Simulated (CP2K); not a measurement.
# C2H4F2 (SMILES CC(F)F): B3LYP/6-31G(d) (spherical functions)

What is the vertical ionisation energy of C2H4F2 at B3LYP/6-31G* (spherical functions)? 

Program for the calculation: CP2K 2026.2.

**What was measured.**

From NIST CCCBDB, for the gas: dipole moment 2.27 D.

How close the calculation comes is told below.

### 1 The molecule

C2H4F2: 8 atoms, total charge 0, spin state singlet. SMILES: `CC(F)F`. The shape is that of a PBE0-D4/def2-TZVP optimisation.

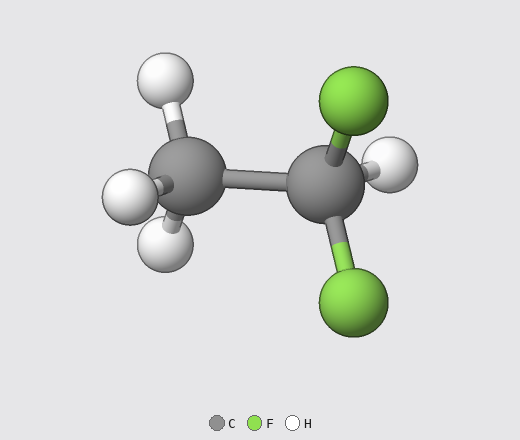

Viewed from a chosen angle; carbon grey, fluorine green, hydrogen white.

### 2 The energy at B3LYP/6-31G(d) (spherical functions)

Input file molecule.xyz:

```xyz
8

C      0.003300     0.777600     0.023300
C     -0.052000    -0.718200    -0.008200
F      0.925500    -1.243400     0.779100
F      0.168200    -1.172100    -1.271900
H      0.981400     1.111900    -0.325400
H     -0.157200     1.132800     1.041800
H     -0.771000     1.190600    -0.624000
H     -1.006100    -1.136400     0.329500
```

Input file gas.inp:

```
&GLOBAL
  PROJECT gas
  RUN_TYPE ENERGY
  PRINT_LEVEL MEDIUM
&END GLOBAL

&FORCE_EVAL
  METHOD QUICKSTEP
  &DFT
    BASIS_SET_FILE_NAME ./6_31gs.basis
    POTENTIAL_FILE_NAME POTENTIAL
    &QS
      METHOD GAPW
      EPS_DEFAULT 1.0E-10
    &END QS
    &MGRID
      CUTOFF 280
      REL_CUTOFF 50
      NGRIDS 4
    &END MGRID
    ! cluster boundary conditions
    &POISSON
      PERIODIC NONE
      POISSON_SOLVER MULTIPOLE
    &END POISSON
    &SCF
      SCF_GUESS ATOMIC
      EPS_SCF 1.0E-07
      MAX_SCF 100
      ADDED_MOS 10
      &DIAGONALIZATION
        ALGORITHM STANDARD
      &END DIAGONALIZATION
      &MIXING
        METHOD DIRECT_P_MIXING
        ALPHA 0.4
      &END MIXING
    &END SCF
    &XC
      &XC_FUNCTIONAL
        &HYB_GGA_XC_B3LYP
        &END HYB_GGA_XC_B3LYP
      &END XC_FUNCTIONAL
      &HF
        FRACTION 0.2
        &SCREENING
          EPS_SCHWARZ 1.0E-10
        &END SCREENING
        &MEMORY
          MAX_MEMORY 1050
        &END MEMORY
      &END HF
    &END XC
    ! extra output
    &PRINT
      &MOMENTS
        PERIODIC F
        REFERENCE COM
        MAX_MOMENT 1
      &END MOMENTS
      &MO ON
        ENERGIES T
        OCCUPATION_NUMBERS T
        NDIGITS 6
        &EACH
          QS_SCF 0
        &END EACH
        ADD_LAST NUMERIC
      &END MO
      &LOWDIN ON
      &END LOWDIN
      &HIRSHFELD OFF
      &END HIRSHFELD
    &END PRINT
  &END DFT
  &SUBSYS
    &CELL
      ABC 9 9.4 9.3
      PERIODIC NONE
    &END CELL
    &TOPOLOGY
      COORD_FILE_NAME molecule.xyz
      COORD_FILE_FORMAT XYZ
      &CENTER_COORDINATES
      &END CENTER_COORDINATES
    &END TOPOLOGY
    &KIND C
      BASIS_SET 6-31Gs
      POTENTIAL ALL
      LEBEDEV_GRID 194
      RADIAL_GRID 100
    &END KIND
    &KIND F
      BASIS_SET 6-31Gs
      POTENTIAL ALL
      LEBEDEV_GRID 194
      RADIAL_GRID 100
    &END KIND
    &KIND H
      BASIS_SET 6-31Gs
      POTENTIAL ALL
      LEBEDEV_GRID 194
      RADIAL_GRID 100
    &END KIND
  &END SUBSYS
&END FORCE_EVAL
```

Command:

```console
$ OMP_NUM_THREADS=1 cp2k.psmp -i gas.inp > gas.out 2>&1
```

Standard output, cut to the lines that bear on the results:

```text
CP2K| version string:                                       CP2K version 2026.2
[...]
 GLOBAL| Method name                                                        CP2K
[...]
 GLOBAL| Run type                                                         ENERGY
[...]
 DFT| Spin restricted Kohn-Sham (RKS) calculation                            RKS
 DFT| Multiplicity                                                             1
[...]
 DFT| Charge                                                                   0
[...]
 FUNCTIONAL| HYB_GGA_XC_B3LYP:
[...]
 QS| Method:                                                                GAPW
[...]
 QS| Density cutoff [a.u.]:                                                140.0
[...]
 QS| Relative density cutoff [a.u.]:                                        25.0
[...]
                             - Atoms:                                          8
[...]
                             - Spherical basis functions:                     64
[...]
 Number of electrons:                                                         34
[...]
     1 P_Mix/Diag. 0.40E+00    2.5     0.55964647      -278.8384002515 -2.79E+02
[...]
    13 DIIS/Diag.  0.29E-06    1.1     0.00000007      -278.2973007550 -3.41E-13
  *** SCF run converged in    13 steps ***
[...]
  Overlap energy of the core charge distribution:               0.00000350131780
  Self energy of the core charge distribution:               -272.99416844317636
  Core Hamiltonian energy:                                    -21.72445936098158
  Hartree energy:                                              65.12838593351238
  Exchange-correlation energy:                                -10.08151240979902
  Hartree-Fock Exchange energy:                                -6.39445108100887
[...]
                     Mulliken Population Analysis
 #  Atom  Element  Kind  Atomic population                           Net charge
       1     C        1          6.510601                             -0.510601
       2     C        1          5.473630                              0.526370
       3     F        2          9.316429                             -0.316429
       4     F        2          9.316438                             -0.316438
       5     H        3          0.823321                              0.176679
       6     H        3          0.835394                              0.164606
       7     H        3          0.835369                              0.164631
       8     H        3          0.888818                              0.111182
 # Total charge                             34.000000                  0.000000
[...]
  Dipole moment [Debye]
    X= -0.1228247E+01 Y=  0.1410779E+01 Z=  0.5026129E+00  Total=      1.9368807
 ENERGY| Total FORCE_EVAL ( QS ) energy [hartree]           -278.297300755035906
[...]
```

It took 16 s on 1 thread of Arm Neoverse V1, shared host; peak memory 0.49 GiB.

### 3 The doublet cation, same level

Input file qs.inp:

```
&FORCE_EVAL
  METHOD QS
  &DFT
    BASIS_SET_FILE_NAME ./6_31gs.basis
    POTENTIAL_FILE_NAME POTENTIAL
    CHARGE 1
    MULTIPLICITY 2
    UKS T
    &QS
      METHOD GAPW
      EPS_DEFAULT 1.0E-10
    &END QS
    &MGRID
      CUTOFF 280
      REL_CUTOFF 50
      NGRIDS 4
    &END MGRID
    &POISSON
      PERIODIC NONE
      POISSON_SOLVER MULTIPOLE
    &END POISSON
    &SCF
      SCF_GUESS ATOMIC
      EPS_SCF 1.0E-06
      MAX_SCF 50
      &OT
        MINIMIZER DIIS
        PRECONDITIONER FULL_ALL
      &END OT
      &OUTER_SCF
        EPS_SCF 1.0E-06
        MAX_SCF 5
      &END OUTER_SCF
    &END SCF
    &XC
      &XC_FUNCTIONAL
        &HYB_GGA_XC_B3LYP
        &END HYB_GGA_XC_B3LYP
      &END XC_FUNCTIONAL
      &HF
        FRACTION 0.2
        &SCREENING
          EPS_SCHWARZ 1.0E-10
        &END SCREENING
        &MEMORY
          MAX_MEMORY 1050
        &END MEMORY
      &END HF
    &END XC
    &PRINT
      &MOMENTS
        PERIODIC F
        REFERENCE COM
        MAX_MOMENT 1
      &END MOMENTS
      &MO_CUBES
        NLUMO 3
        NHOMO -1
        WRITE_CUBE F
      &END MO_CUBES
      &LOWDIN ON
      &END LOWDIN
      &HIRSHFELD OFF
      &END HIRSHFELD
    &END PRINT
  &END DFT
  &SUBSYS
    &CELL
      ABC 9 9.4 9.3
      PERIODIC NONE
    &END CELL
    &COORD
      C      4.515650     5.504000     4.788350
      C      4.460350     4.008200     4.756850
      F      5.437850     3.483000     5.544150
      F      4.680550     3.554300     3.493150
      H      5.493750     5.838300     4.439650
      H      4.355150     5.859200     5.806850
      H      3.741350     5.917000     4.141050
      H      3.506250     3.590000     5.094550
    &END COORD
    &KIND C
      BASIS_SET 6-31Gs
      POTENTIAL ALL
      LEBEDEV_GRID 194
      RADIAL_GRID 100
    &END KIND
    &KIND F
      BASIS_SET 6-31Gs
      POTENTIAL ALL
      LEBEDEV_GRID 194
      RADIAL_GRID 100
    &END KIND
    &KIND H
      BASIS_SET 6-31Gs
      POTENTIAL ALL
      LEBEDEV_GRID 194
      RADIAL_GRID 100
    &END KIND
  &END SUBSYS
&END FORCE_EVAL
&GLOBAL
  PROJECT_NAME qs
  RUN_TYPE ENERGY
  PRINT_LEVEL MEDIUM
&END GLOBAL
```

Command:

```console
$ OMP_NUM_THREADS=1 cp2k.psmp qs.inp > qs.out
```

Standard output, cut to the lines that bear on the results:

```text
CP2K| version string:                                       CP2K version 2026.2
[...]
 GLOBAL| Method name                                                        CP2K
[...]
 GLOBAL| Run type                                                         ENERGY
[...]
 DFT| Spin unrestricted (spin-polarized) Kohn-Sham calculation               UKS
 DFT| Multiplicity                                                             2
[...]
 DFT| Charge                                                                   1
[...]
 FUNCTIONAL| HYB_GGA_XC_B3LYP:
[...]
 QS| Method:                                                                GAPW
[...]
 QS| Density cutoff [a.u.]:                                                140.0
[...]
 QS| Relative density cutoff [a.u.]:                                        25.0
[...]
                             - Atoms:                                          8
[...]
                             - Spherical basis functions:                     64
[...]
 Number of electrons:                                                         17
[...]
     1 OT DIIS     0.15E+00    3.3     0.13087905      -268.8871926651 -2.69E+02
[...]
     9 OT DIIS     0.15E+00    1.9     0.00000079      -277.8572524245 -5.22E-10
  *** SCF run converged in     9 steps ***
[...]
  Overlap energy of the core charge distribution:               0.00000350131780
  Self energy of the core charge distribution:               -272.99416844317636
  Core Hamiltonian energy:                                    -22.38240514164474
  Hartree energy:                                              65.91698900911862
  Exchange-correlation energy:                                 -9.75644062424725
  Hartree-Fock Exchange energy:                                -6.29334312354854
[...]
  Dipole moment [Debye]
    X= -0.2323368E+01 Y=  0.2406965E+01 Z=  0.9410206E+00  Total=      3.4752040
[...]
 WARNING : did not converge in ot_eigensolver
 number of iterations          299  exceeded maximum
 current gradient / target gradient   1.9481767018836231E-005  /    1.0000000000000001E-005
[...]
 HOMO - LUMO gap [eV] :    2.835633
 ENERGY| Total FORCE_EVAL ( QS ) energy [hartree]           -277.857252424465685
[...]
```

It took 2 min on 1 thread of Arm Neoverse V1, shared host; peak memory 0.59 GiB.

### 4 Summary of results

At B3LYP/6-31G* (spherical functions):

| quantity | value |
| --- | --- |
| singlet C2H4F2: total energy | -278.29730 Eh |
| singlet C2H4F2: dipole moment | 1.94 D |
| singlet C2H4F2: HOMO energy | -8.94 eV |
| singlet C2H4F2: LUMO energy | 2.91 eV |
| singlet C2H4F2: HOMO–LUMO gap | 11.85 eV |
| doublet cation: total energy | -277.85725 Eh |
| doublet cation: HOMO energy (highest over α and β) | -17.84 eV |
| doublet cation: LUMO energy (lowest over α and β) | -15.00 eV |
| doublet cation: ⟨S²⟩ | 0.753 |
| vertical ionisation energy (to the doublet cation) | 11.974 eV |

In words: The vertical ionisation energy comes to 11.97 eV (1155 kJ/mol). The negative HOMO energy of the first species, 8.94 eV, lies 3.03 eV below that difference. At B3LYP/6-31G*: The measured dipole moment is 2.27 D (NIST CCCBDB); the computed value is 0.33 D (15 %) too low.
